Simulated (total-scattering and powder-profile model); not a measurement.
# How small crystallites broaden the lines of Cr₂B₃

Cr₂B₃ in the orthorhombic space group Cmcm, a = 3.026 Å, b = 18.115 Å and c = 2.954 Å. The lines were simulated for Cu Kα₁ and Kα₂ radiation with everything equal but the crystallites: large ones, ones of 50 nm and 5 nm, and ones with a microstrain of 0.1 %. The left panel shows the shape that the simulation gives one line, without its neighbours; the right one shows the widths of all lines. All widths are those of the Kα₁ line alone; the Kα₂ line beside it widens the peak that is measured.

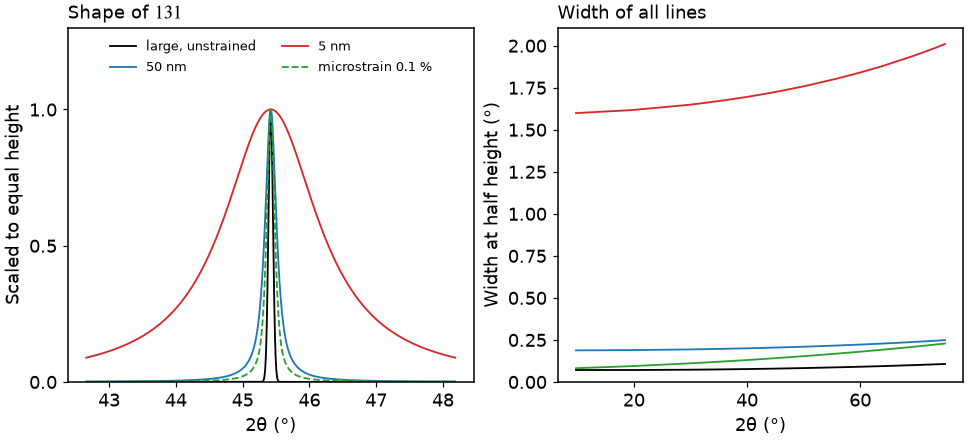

(131) at 45.4° is 0.079° wide for large, unstrained crystallites, which is the instrument's share, and 1.727° for crystallites of 5 nm. Scherrer's formula D = 0.9λ/(β cos θ), with the difference of 1.648° as β, gives 5.2 nm, close to the 5 nm put in. Microstrain, a spread of the lattice constants, broadens lines by 4ε tan θ and so acts most at high angles (0.081° to 0.228° wide over this range at 0.1 %), while the size broadens them by 1/cos θ, nearly evenly at low angles. That difference tells the two apart.
